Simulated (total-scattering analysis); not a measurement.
# Glassy 74SiO₂–26MgO (mol %) under pressure

The plot shows four simulated samples of glassy 74SiO₂–26MgO (mol %) at 300 K that differ in pressure. The method: classical molecular dynamics, Morse and Coulomb pair potential with partial charges (Pedone, Malavasi, Menziani, Cormack and Segre, J. Phys. Chem. B 110, 11780 (2006)). Each curve is an average over some 8 ps. Each sample was melted from a random start and cooled at 100 K/ps.

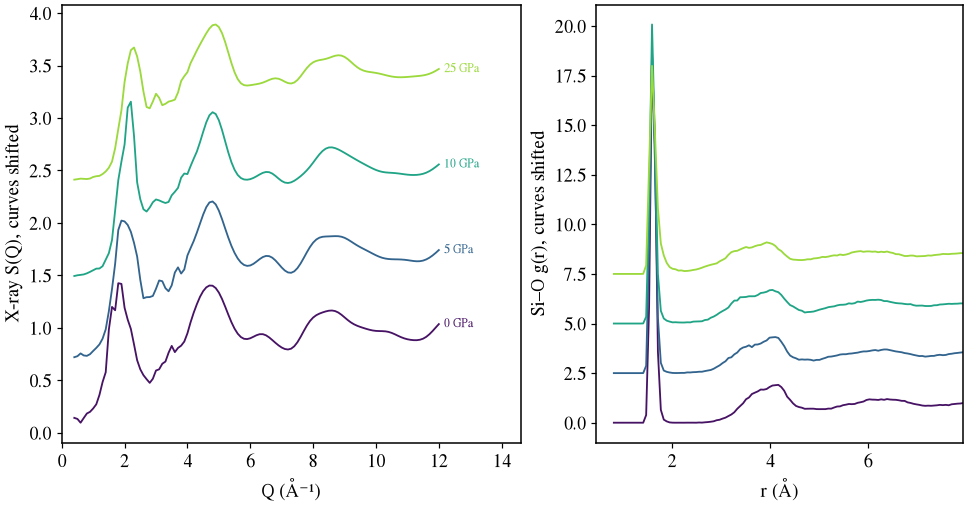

| pressure (GPa) | density (g/cm³) | highest peak of S(Q) (Å⁻¹) | S there | Si–O distance (Å) | O around Si up to 2.1 Å |
| --- | --- | --- | --- | --- | --- |
| 0 | 2.48 | 1.85 | 1.47 | 1.61 | 4.0 |
| 5 | 2.91 | 4.78 | 1.47 | 1.60 | 4.0 |
| 10 | 3.18 | 2.16 | 1.64 | 1.60 | 4.1 |
| 25 | 3.64 | 4.88 | 1.43 | 1.59 | 4.3 |

From 0 GPa to 25 GPa the density rises by 47 %. The highest peak isn't the same one in all samples: another takes the lead as the pressure changes. S(Q) may fall below zero in this (Faber–Ziman) form, because a smooth part from the difference between the atoms, ⟨f²⟩ − ⟨f⟩², is taken off first.

Wall times in the study that this comes from, which may hold more runs than are used here (LAMMPS, Mg19Si54O127, 600 atoms), all on 1 thread of Intel Xeon Platinum 8488C (Sapphire Rapids), shared host:

| run | runs | wall time |
| --- | --- | --- |
| dynamics of 30102 steps in all | 1 | 78 s |
| dynamics of 30116 steps in all | 1 | 83 s |
| dynamics of 30121 steps in all | 2 | 85 to 89 s each |
